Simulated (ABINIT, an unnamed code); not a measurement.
**KH2N (P2_1/m): G0W0 on several meshes in ABINIT**

How does the mesh move the gap of KH2N (P2_1/m)?

Method: LDA and many-body steps on it, plane waves, in ABINIT 10.8.3.

## 1. The starting structure

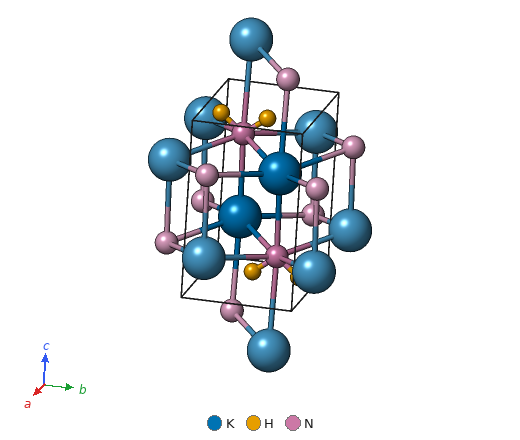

The cell as given, slightly off an axis (potassium blue, hydrogen orange, nitrogen pink). Some periodic images of atoms are drawn too.

The cell and positions come from the Crystallography Open Database and are kept as given unless a step says otherwise.

## 2. Empty states on the mesh, 4×4×2 mesh, 293 bands

This step: ABINIT 10.8.3; DFT, LDA, plane waves, norm-conserving pseudopotentials.

The sums over transitions need many empty states on a uniform mesh; this step solves for them.

Contents of run.abi:

```
acell 3*1.0 Angstrom
rprim 
  4.586000000000 -0.000000000000 -0.000000000000
  -0.000000000000 3.904000000000 0.000000000000
  -0.628873337400 0.000000000000 6.191142651000
ntypat 3
znucl 19 1 7
natom 8
typat 1 1 2 2 2 2 3 3
xred 
  0.228000000000 0.250000000000 0.295000000000
  0.772000000000 0.750000000000 0.705000000000
  0.290000000000 0.040000000000 0.880000000000
  0.710000000000 0.540000000000 0.120000000000
  0.710000000000 0.960000000000 0.120000000000
  0.290000000000 0.460000000000 0.880000000000
  0.289000000000 0.250000000000 0.778000000000
  0.711000000000 0.750000000000 0.222000000000
pp_dirpath "pseudos"
pseudos "K.upf, H.upf, N.upf"
ecut 36
ngkpt 4 4 2
nshiftk 1
shiftk 0 0 0
kptopt 1
chksymbreak 0
iscf -2
irdden 1
istwfk *1
nband 293
nbdbuf 26
tolwfr 1e-09
nstep 60
prtvol 0
indata_prefix "in"
outdata_prefix "out"
tmpdata_prefix "tmp"
```

Launch:

```console
$ OMP_NUM_THREADS=1 mpirun -n 4 abinit run.abi > log
```

Numbers of over 12 decimals in the logs are rounded to 6 here.

What it wrote:

```text
.Version 10.8.3 of ABINIT. v10.8.2 released Aug 2026.

 Symmetries : space group P2_1/m (# 11); Bravais mP (primitive monocl.)
[... echo of the input left out ...]
== DATASET  1 ==================================================================
-   mpi_nproc: 4, omp_nthreads: 1 (-1 if OMP is not activated)

--- !DatasetInfo
iteration_state: {dtset: 1, }
dimensions: {natom: 8, nkpt: 18, mband: 293, nsppol: 1, nspinor: 1, nspden: 1, mpw: 7764, }
cutoff_energies: {ecut:  36.0, pawecutdg:  -1.0, }
[...]
3.57769    3.58257    3.59403    3.59477    3.60080    3.62997    3.63683    3.63934
   3.64525    3.64867    3.65065    3.65897    3.66591    3.66799    3.67405    3.68906
   3.71061    3.71310    3.71586    3.72677    3.73516
 prteigrs : prtvol=0 or 1, do not print more k-points.

== END DATASET(S) ==============================================================
================================================================================

 -outvars: echo values of variables after computation  --------
            nband         293
             nkpt          18
          spgroup          11
 [... the other variables as echoed above ...]

 Calculation completed.
```

The job ended after 8.4 min (4 MPI ranks of Arm Neoverse V2, shared host; peak memory 0.92 GiB; 34 min of CPU time).

Numbers from this step:

```yaml
gap: 1.719 eV
k_of_the_valence_top: 0, 0, 0
k_of_the_conduction_bottom: 0, 0, 0
least_direct_gap: 1.719 eV
k_points_computed: 18
lowest_point_of_the_top_converged_band_above_the_valence_top: 92.5163 eV
```

On this mesh the gap is 1.719 eV.

The density comes from a self-consistent run that is not shown.

## 3. Screening, 4×4×2 mesh, 118 bands, screening to 141.5 eV

The RPA dielectric matrix is built and inverted for each q.

This step: RPA screening on LDA, plane waves, norm-conserving pseudopotentials.

Edit run.abi of step 2 so:

```diff
@@ -26,10 +26,11 @@
 chksymbreak 0
-iscf -2
-irdden 1
 istwfk *1
-nband 293
-nbdbuf 26
-tolwfr 1e-09
-nstep 60
-prtvol 0
+occopt 1
+irdwfk 1
+optdriver 3
+nband 118
+ecuteps 5.2
+inclvkb 2
+awtr 1
+symchi 1
 indata_prefix "in"
```

What it wrote:

```text
.Version 10.8.3 of ABINIT. v10.8.2 released Aug 2026.

 Symmetries : space group P2_1/m (# 11); Bravais mP (primitive monocl.)
[... echo of the input left out ...]
== DATASET  1 ==================================================================
-   mpi_nproc: 4, omp_nthreads: 1 (-1 if OMP is not activated)

--- !DatasetInfo
iteration_state: {dtset: 1, }
dimensions: {natom: 8, nkpt: 18, mband: 118, nsppol: 1, nspinor: 1, nspden: 1, mpw: 7764, }
cutoff_energies: {ecut:  36.0, pawecutdg:  -1.0, }
electrons: {nelect:   3.20000000E+01, charge:   0.00000000E+00, occopt:   1.00000000E+00, tsmear:   1.00000000E-02, }

 SCREENING: Calculation of the susceptibility and dielectric matrices

 Based on a program developped by R.W. Godby, V. Olevano, G. Onida, and L. Reining.
 Incorporated in ABINIT by V. Olevano, G.-M. Rignanese, and M. Torrent.
.Using double precision arithmetic ; gwpc =  8

[... cell and pseudopotentials left out ...]
--------------------------------------------------------------------------------

 ==== K-mesh for the wavefunctions ====
 Number of points in the irreducible wedge :    18
[... list of points left out ...]
 Together with  4 symmetry operations and time-reversal symmetry
 yields    32 points in the full Brillouin Zone.

 ==== Q-mesh for the screening function ====
 Number of points in the irreducible wedge :    18
[... list of points left out ...]
 Together with  4 symmetry operations and time-reversal symmetry
 yields    32 points in the full Brillouin Zone.

 setmesh: FFT mesh size selected  =    36x   30x   45
          total number of points  =        48600

 vcoul_init : cutoff-mode = AUXILIARY_FUNCTION
 q-points for optical limit:   1
     1)      0.000010    0.000020    0.000030

- screening: taking advantage of time-reversal symmetry
- Maximum band index for partially occupied states nbvw = 16
- Remaining bands to be divided among processors   nbcw = 102
- Number of bands treated by each node ~25

 Number of electrons calculated from density =   32.0000; Expected =   32.0000
 average of density, n =  0.042780
 r_s =    1.7737
 omega_plasma =   19.9515 [eV]

 calculating chi0 at frequencies [eV] :
  1    0.000000E+00    0.000000E+00
  2    0.000000E+00    1.995147E+01

--------------------------------------------------------------------------------
  q-point number  1        q = ( 0.000000, 0.000000, 0.000000) [r.l.u.]
--------------------------------------------------------------------------------
[... chi0 elements left out ...]
 For q-point:  0.000010 0.000020 0.000030
  dielectric constant =   2.6101
  dielectric constant without local fields =   3.0019

  Average fulfillment of the sum rule on Im[epsilon] for q-point    1 :     62.11  [%]
[... wings left out ...]
  q-point number  2        q = ( 0.250000, 0.000000, 0.000000) [r.l.u.]
--------------------------------------------------------------------------------
[... chi0 elements left out ...]
  Average fulfillment of the sum rule on Im[epsilon] for q-point    2 :     72.00  [%]

 [... 16 further q-points ...]
```

The job ended after 3.8 min (4 MPI ranks; peak memory 3 GiB).

Numbers from this step:

```
ε∞ with local fields, on this mesh, along the program's q direction : 2.610
the same without local fields                                       : 3.002
plasma frequency                                                    : 19.95 eV
plane waves in the screening matrix                                 : 425
```

Local fields lower ε∞ by 13 %. On a Γ-centred mesh this coarse the value itself is usually too large, while a short band sum pulls it down.

## 4. 4×4×2

The self-energy is evaluated for the states that the input lists, and the levels follow from it, in one-shot runs by the linearised quasiparticle equation.

This step: G0W0 on LDA, plane waves, norm-conserving pseudopotentials.

Edit run.abi of step 3 so:

```diff
@@ -29,8 +29,15 @@
 irdwfk 1
-optdriver 3
+optdriver 4
 nband 118
+gwcalctyp 0
+ecutsigx 36
+symsigma 1
+nkptgw 1
+kptgw 
+  0.0000000000 0.0000000000 0.0000000000
+bdgw 
+  15 18
 ecuteps 5.2
-inclvkb 2
-awtr 1
-symchi 1
+irdscr 1
+ppmodel 1
 indata_prefix "in"
```

What it wrote:

```text
.Version 10.8.3 of ABINIT. v10.8.2 released Aug 2026.

 Symmetries : space group P2_1/m (# 11); Bravais mP (primitive monocl.)
[... echo of the input left out ...]
== DATASET  1 ==================================================================
-   mpi_nproc: 4, omp_nthreads: 1 (-1 if OMP is not activated)

--- !DatasetInfo
iteration_state: {dtset: 1, }
dimensions: {natom: 8, nkpt: 18, mband: 118, nsppol: 1, nspinor: 1, nspden: 1, mpw: 7764, }
cutoff_energies: {ecut:  36.0, pawecutdg:  -1.0, }
electrons: {nelect:   3.20000000E+01, charge:   0.00000000E+00, occopt:   1.00000000E+00, tsmear:   1.00000000E-02, }

 SIGMA: Calculation of the GW corrections

 Based on a program developped by R.W. Godby, V. Olevano, G. Onida, and L. Reining.
 Incorporated in ABINIT by V. Olevano, G.-M. Rignanese, and M. Torrent.
.Using double precision arithmetic ; gwpc =  8

[... cell and pseudopotentials left out ...]
--------------------------------------------------------------------------------

 ==== K-mesh for the wavefunctions ====
 Number of points in the irreducible wedge :    18
[... list of points left out ...]
 Together with  4 symmetry operations and time-reversal symmetry
 yields    32 points in the full Brillouin Zone.

 ==== Q-mesh for screening function ====
 Number of points in the irreducible wedge :    18
[... list of points left out ...]
 Together with  4 symmetry operations and time-reversal symmetry
 yields    32 points in the full Brillouin Zone.

 vcoul_init : cutoff-mode = AUXILIARY_FUNCTION
 q-points for optical limit:   1
     1)      0.000010    0.000020    0.000030
 setmesh: FFT mesh size selected  =    48x   40x   64
          total number of points  =       122880

 Number of electrons calculated from density =   32.0000; Expected =   32.0000
 average of density, n =  0.042780
 r_s =    1.7737
 omega_plasma =   19.9515 [eV]

 === KS Band Gaps ===
  >>>> For spin  1
   Minimum direct gap =   1.7196 [eV], located at k-point      :   0.0000  0.0000  0.0000
   Fundamental gap    =   1.7196 [eV], Top of valence bands at :   0.0000  0.0000  0.0000
                                       Bottom of conduction at :   0.0000  0.0000  0.0000
 SIGMA fundamental parameters:
 PLASMON POLE MODEL  1
 number of plane-waves for SigmaX                 7699
 number of plane-waves for SigmaC and W            425
 number of plane-waves for wavefunctions          7699
 number of bands                                   118
 number of independent spin polarizations            1
 number of spinorial components                      1
 number of k-points in IBZ                          18
 number of q-points in IBZ                          18
 number of symmetry operations                       4
 number of k-points in BZ                           32
 number of q-points in BZ                           32
 number of frequencies for dSigma/dE                 9
 frequency step for dSigma/dE [eV]                0.25
 number of omega for Sigma on real axis              0
 max omega for Sigma on real axis  [eV]           0.00
 zcut for avoiding poles [eV]                     0.10

 EPSILON^-1 parameters (SCR file):
 dimension of the eps^-1 matrix on file            425
 dimension of the eps^-1 matrix used               425
 number of plane-waves for wavefunctions          7699
 number of bands                                   118
 number of q-points in IBZ                          18
 number of frequencies                               2
 number of real frequencies                          1
 number of imag frequencies                          1

 matrix elements of self-energy operator (all in [eV])

 Perturbative Calculation

--- !SelfEnergy_ee
iteration_state: {dtset: 1, }
kpoint     : [   0.000,    0.000,    0.000, ]
spin       : 1
KS_gap     :    1.720
QP_gap     :    3.787
Delta_QP_KS:    2.067
data: !SigmaeeData |
     Band     E0 <VxcDFT>   SigX SigC(E0)      Z dSigC/dE  Sig(E)    E-E0       E
       15   1.014 -14.797 -19.091   3.080   0.771  -0.298 -15.732  -0.935   0.079
       16   1.453 -15.443 -19.524   3.052   0.772  -0.295 -16.237  -0.794   0.659
       17   3.172  -8.924  -4.621  -2.801   0.848  -0.180  -7.651   1.273   4.445
       18   5.166  -8.627  -3.773  -2.983   0.852  -0.174  -7.033   1.594   6.759

== END DATASET(S) ==============================================================
================================================================================

 -outvars: echo values of variables after computation  --------
           etotal      0.0000000000E+00
            nband         118
             nkpt          18
          spgroup          11
 [... the other variables as echoed above ...]

 Calculation completed.
```

Wall time 19 s (4 MPI ranks); peak memory 2.9 GiB.

This step gave:

```yaml
g0w0_gap_on_the_points_computed: 3.786 eV
starting_gap_on_the_mesh: 1.719 eV
k_of_the_valence_top: 0, 0, 0
k_of_the_conduction_bottom: 0, 0, 0
z_at_the_valence_top: 0.772
z_at_the_conduction_bottom: 0.848
least_direct_g0w0_gap_on_the_computed_points: 3.786 eV
```

The gap on the mesh goes from 1.72 eV to 3.79 eV, a correction of +2.07 eV.

## 5. Empty states on the mesh, 2×2×2 mesh, 128 bands

This step: DFT, LDA, plane waves, norm-conserving pseudopotentials.

Edit run.abi of step 4 so:

```diff
@@ -21,3 +21,3 @@
 ecut 36
-ngkpt 4 4 2
+ngkpt 2 2 2
 nshiftk 1
@@ -26,18 +26,10 @@
 chksymbreak 0
+iscf -2
+irdden 1
 istwfk *1
-occopt 1
-irdwfk 1
-optdriver 4
-nband 118
-gwcalctyp 0
-ecutsigx 36
-symsigma 1
-nkptgw 1
-kptgw 
-  0.0000000000 0.0000000000 0.0000000000
-bdgw 
-  15 18
-ecuteps 5.2
-irdscr 1
-ppmodel 1
+nband 128
+nbdbuf 10
+tolwfr 1e-09
+nstep 60
+prtvol 0
 indata_prefix "in"
```

What it wrote:

```text
.Version 10.8.3 of ABINIT. v10.8.2 released Aug 2026.

 Symmetries : space group P2_1/m (# 11); Bravais mP (primitive monocl.)
[... echo of the input left out ...]
== DATASET  1 ==================================================================
-   mpi_nproc: 4, omp_nthreads: 1 (-1 if OMP is not activated)

--- !DatasetInfo
iteration_state: {dtset: 1, }
dimensions: {natom: 8, nkpt: 8, mband: 128, nsppol: 1, nspinor: 1, nspden: 1, mpw: 7764, }
cutoff_energies: {ecut:  36.0, pawecutdg:  -1.0, }
[...]
1.72437    1.75089    1.77590    1.79882    1.81331    1.81573    1.82490    1.82798
   1.83017    1.84276    1.86281    1.88250    1.89433    1.90546    1.92576    1.93681
 prteigrs : prtvol=0 or 1, do not print more k-points.

== END DATASET(S) ==============================================================
================================================================================

 -outvars: echo values of variables after computation  --------
            nband         128
             nkpt           8
          spgroup          11
 [... the other variables as echoed above ...]

 Calculation completed.
```

Run time: 56 s. Hardware: 4 MPI ranks; peak memory 0.45 GiB; 3.8 min of CPU time.

This step gave:

```
gap                                                           : 1.719 eV
k of the valence top                                          : 0, 0, 0
k of the conduction bottom                                    : 0, 0, 0
least direct gap                                              : 1.719 eV
k points computed                                             : 8
lowest point of the top converged band, above the valence top : 47.88 eV
```

On this mesh the gap is 1.719 eV.

## 6. Screening, 2×2×2 mesh, 118 bands, screening to 141.5 eV

This step: RPA screening on LDA, plane waves, norm-conserving pseudopotentials.

Edit run.abi of step 5 so:

```diff
@@ -26,10 +26,11 @@
 chksymbreak 0
-iscf -2
-irdden 1
 istwfk *1
-nband 128
-nbdbuf 10
-tolwfr 1e-09
-nstep 60
-prtvol 0
+occopt 1
+irdwfk 1
+optdriver 3
+nband 118
+ecuteps 5.2
+inclvkb 2
+awtr 1
+symchi 1
 indata_prefix "in"
```

What it wrote:

```text
.Version 10.8.3 of ABINIT. v10.8.2 released Aug 2026.

 Symmetries : space group P2_1/m (# 11); Bravais mP (primitive monocl.)
[... echo of the input left out ...]
== DATASET  1 ==================================================================
-   mpi_nproc: 4, omp_nthreads: 1 (-1 if OMP is not activated)

--- !DatasetInfo
iteration_state: {dtset: 1, }
dimensions: {natom: 8, nkpt: 8, mband: 118, nsppol: 1, nspinor: 1, nspden: 1, mpw: 7764, }
cutoff_energies: {ecut:  36.0, pawecutdg:  -1.0, }
electrons: {nelect:   3.20000000E+01, charge:   0.00000000E+00, occopt:   1.00000000E+00, tsmear:   1.00000000E-02, }

 SCREENING: Calculation of the susceptibility and dielectric matrices

 Based on a program developped by R.W. Godby, V. Olevano, G. Onida, and L. Reining.
 Incorporated in ABINIT by V. Olevano, G.-M. Rignanese, and M. Torrent.
.Using double precision arithmetic ; gwpc =  8

[... cell and pseudopotentials left out ...]
--------------------------------------------------------------------------------

 ==== K-mesh for the wavefunctions ====
 Number of points in the irreducible wedge :     8
[... list of points left out ...]
 Together with  4 symmetry operations and time-reversal symmetry
 yields     8 points in the full Brillouin Zone.

 ==== Q-mesh for the screening function ====
 Number of points in the irreducible wedge :     8
[... list of points left out ...]
 Together with  4 symmetry operations and time-reversal symmetry
 yields     8 points in the full Brillouin Zone.

 setmesh: FFT mesh size selected  =    36x   30x   45
          total number of points  =        48600

 vcoul_init : cutoff-mode = AUXILIARY_FUNCTION
 q-points for optical limit:   1
     1)      0.000010    0.000020    0.000030

- screening: taking advantage of time-reversal symmetry
- Maximum band index for partially occupied states nbvw = 16
- Remaining bands to be divided among processors   nbcw = 102
- Number of bands treated by each node ~25

 Number of electrons calculated from density =   32.0000; Expected =   32.0000
 average of density, n =  0.042780
 r_s =    1.7737
 omega_plasma =   19.9515 [eV]

 calculating chi0 at frequencies [eV] :
  1    0.000000E+00    0.000000E+00
  2    0.000000E+00    1.995147E+01

--------------------------------------------------------------------------------
  q-point number  1        q = ( 0.000000, 0.000000, 0.000000) [r.l.u.]
--------------------------------------------------------------------------------
[... chi0 elements left out ...]
 For q-point:  0.000010 0.000020 0.000030
  dielectric constant =   2.8826
  dielectric constant without local fields =   3.3005

  Average fulfillment of the sum rule on Im[epsilon] for q-point    1 :     61.95  [%]
[... wings left out ...]
  q-point number  2        q = ( 0.500000, 0.000000, 0.000000) [r.l.u.]
--------------------------------------------------------------------------------
[... chi0 elements left out ...]
  Average fulfillment of the sum rule on Im[epsilon] for q-point    2 :     67.53  [%]

 [... 6 further q-points ...]
```

Wall time 44 s (4 MPI ranks); peak memory 1.6 GiB; 2.9 min of CPU time.

This step gave:

```yaml
eps_infinity_with_local_fields_on_this_mesh_along_the_program_s_q_direction: 2.883
the_same_without_local_fields: 3.300
plasma_frequency: 19.95 eV
plane_waves_in_the_screening_matrix: 425
```

[end of part 1 of 2]

[Paths, hosts, dates, memory and timing lines, banners, echoed tables and standing remarks are left out of the program output.]

[Logs are printed without paths, hosts, clocks, repeated set-up lines and the standing remarks that a program may print on its own settings, such as how far it seeks lower states.]

[Runs of the session that timed out or met a known fault of the program may be left out.]

[Hosts, paths, dates, database ids (printed as entryN), source tags and the programs' standing remarks are cut or masked in the printed files.]

[G0W0 gaps are taken among the corrected bands and points alone; a level outside them can change the order at an edge.]

[Where the unnamed code stands beside ABINIT at settings called matched, ABINIT's density can come from a denser mesh and the files from another edition; pairs whose starting gaps differed by over 0.03 eV were left out, so agreement reads better than it is.]
